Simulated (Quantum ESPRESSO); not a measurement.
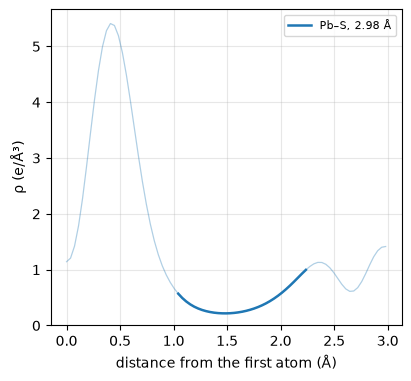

Figure. PbS. Valence pseudo-density along straight lines between neighbouring atoms. Thin, pale parts lie inside the atomic spheres.

Space group Pnma; a structure from a database of computed crystals, not necessarily the ambient phase.

Method: Quantum ESPRESSO, Quantum ESPRESSO Kohn-Sham DFT of a periodic cell, PBE, SSSP 1.3 efficiency PBE.

Core electrons are replaced by pseudopotentials, and the valence fields are smoothed inside the atomic spheres.

Q: What can be read from the curves?

A: Pb–S (2.98 Å): the density is about 0.22 e/Å³ at the midpoint.

The PBE single point behind this (8 atoms in its input) needed 6.9 min on one thread of Arm Neoverse V2. The host was shared, so the time is rough. The version of Quantum ESPRESSO was 7.5.
